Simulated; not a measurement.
# Li7Sb: a trial structure relaxed

The task: take a trial cell of Li7Sb to zero force and stress.

Program: an electronic-structure code. Level of theory: DFT PBE, scalar-relativistic, plane waves, PAW. These are calculated values, not measurements.

### 1 The system as given

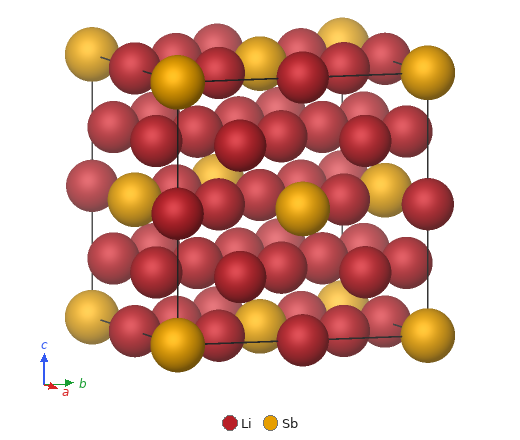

Start, viewed slightly off an axis; lithium red, antimony amber. Atoms on the faces are drawn again on the opposite ones. The cell drawn here is the conventional one.

Structure file:

```
CELL_PARAMETERS angstrom
0.00000 3.71277 3.71277
3.71277 0.00000 3.71277
3.71277 3.71277 0.00000
ATOMIC_POSITIONS crystal
Li 0.50000 0.00000 0.00000
Li 0.00000 0.50000 0.50000
Li 0.00000 0.50000 0.00000
Li 0.50000 0.00000 0.50000
Li 0.00000 0.00000 0.50000
Li 0.50000 0.50000 0.00000
Li 0.50000 0.50000 0.50000
Sb 0.00000 0.00000 0.00000
```

A structure generator made this guess: species swapped into a database cell of MgPt7 (Fm-3m, No. 225), with Sb on the Mg sites and Li on the Pt sites. Its size is a rough estimate.

### 2 The guess as it stands, on a coarse mesh

input.yaml

```yaml
crystal:
  lattice:
    - [0.0, 3.71277115, 3.71277115]
    - [3.71277115, 0.0, 3.71277115]
    - [3.71277115, 3.71277115, 0.0]
  atoms:
    - { symbol: Li, position: [0.5, 0.0, 0.0] }
    - { symbol: Li, position: [0.0, 0.5, 0.5] }
    - { symbol: Li, position: [0.0, 0.5, 0.0] }
    - { symbol: Li, position: [0.5, 0.0, 0.5] }
    - { symbol: Li, position: [0.0, 0.0, 0.5] }
    - { symbol: Li, position: [0.5, 0.5, 0.0] }
    - { symbol: Li, position: [0.5, 0.5, 0.5] }
    - { symbol: Sb, position: [0.0, 0.0, 0.0] }
basis:
  ecutwfc: 420
kpoints:
  mp_grid: { grid: [4, 4, 4] }
hamiltonian:
  xc: pbe
scf:
  occupations: { method: gaussian, width: 0.1 }
  lower_state_search: "off"
output:
  forces: true
  stress: true
  eigenvalues: true
```

Launch:

```bash
> dft run input.yaml --threads 1 --pin off --max-ram 2560MiB --backend cpu --events-out ev --progress --plain --runs-dir out
```

Log, shortened:

```text
[...]
SCF converged after 7 iterations
Free energy (F): -7917.124923 eV
[...]
E sigma→0 (E₀):  -7917.113984 eV
Entropy (-TS):   -0.021876 eV (-2.735 meV/atom)
Fermi energy:    6.148272 eV
[...]
--- Forces (eV/Å), atoms counted from 1 ---
  atom   1  Li     0.00000000     0.00000000    -0.00000000
  atom   2  Li     0.00000000    -0.00000000     0.00000000
  atom   3  Li     0.00000000    -0.00000000    -0.00000000
  atom   4  Li     0.00000000    -0.00000000     0.00000000
  atom   5  Li     0.00000000    -0.00000000    -0.00000000
  atom   6  Li     0.00000000    -0.00000000     0.00000000
  atom   7  Li     0.00000000     0.00000000     0.00000000
  atom   8  Sb    -0.00000000     0.00000000    -0.00000000
[...]
--- Stress (GPa, compression-positive) ---
       14.997948      -0.000000      -0.000000
        0.000000      14.997948      -0.000000
       -0.000000      -0.000000      14.997948
  P = ⅓ Tr σ = 14.9979 GPa (149.979 kbar)
--- Band table (eV; the first three rows and the last of 8) ---
  k-point 0: bands = ["-40.4838", "-39.9659", "-39.8998", "-39.8998", "-39.8998", "-39.8683", "-39.8683", "-22.9769", "-22.9769", "-22.9769", "-22.9612", "-22.9612", "-4.0187", "2.6956", "2.6956", "2.6956", "4.8536", "5.4583", "6.7847", "6.7847", "6.7847", "9.8836", "9.8836", "9.8836", [...]
[...]
```

Wall time 1.9 s (1 thread of Intel Xeon Platinum 8259CL at 2.50GHz (Skylake/Cascade Lake), shared host); peak memory 0.4 GiB.

From the probe: pressure 15.0 GPa, largest force 0.00 eV/Å, gap on this mesh none (metal). A cheap, loose relaxation comes first.

(Continued in part 2 of 3.)
